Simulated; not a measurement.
# Phonon dispersion of CuCl

Nantokite (CuCl), cubic, space group F4̄3m (No. 216), a = 5.423 Å. The plot shows phonons computed with PBE by linear response on a 4 × 4 × 4 mesh of wavevectors, at the computed lattice constants. Acoustic and optical branches have colours of their own. The density of states beside it is slightly smoothed.

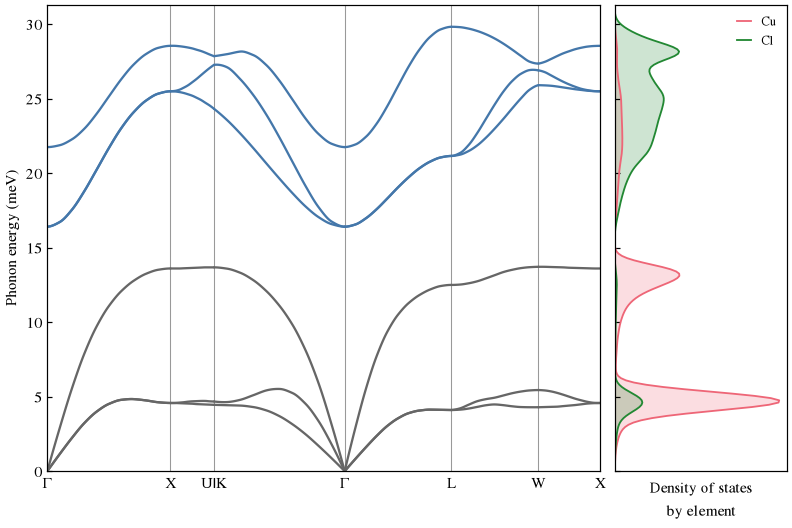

Between 13.7 and 16.4 meV there are no modes; this gap parts the acoustic from the optical branches. Cu has most of the kinetic energy under the gap (about 90 %), Cl over it (about 90 %). Along Γ–X, for example, the two lowest branches coincide: they are the transverse acoustic pair, which reaches 4.6 meV at X. The zero-point energy comes to 23.8 meV per atom. The LO–TO splitting is included. It puts the highest mode at Γ, approached from X, at 21.7 meV; without it all modes there would lie at 16.4 meV or below.

| point | frequencies (meV) |
| --- | --- |
| Γ | 0.0 (3×), 16.4 (2×), 21.7 |
| X | 4.6 (2×), 13.6, 25.5 (2×), 28.5 |
| U, K | 4.5, 4.7, 13.7, 24.3, 27.3, 27.8 |
| L | 4.1 (2×), 12.5, 21.2 (2×), 29.8 |
| W | 4.3, 5.4, 13.7, 25.9, 26.9, 27.4 |

Cost of the run (DFPT phonons, PBE, CuCl, 2 atoms, k-mesh 12×12×12, cutoff 420 eV, q-mesh 4×4×4): 3.3 min of wall time on 4 threads of Arm Neoverse V2, shared host.
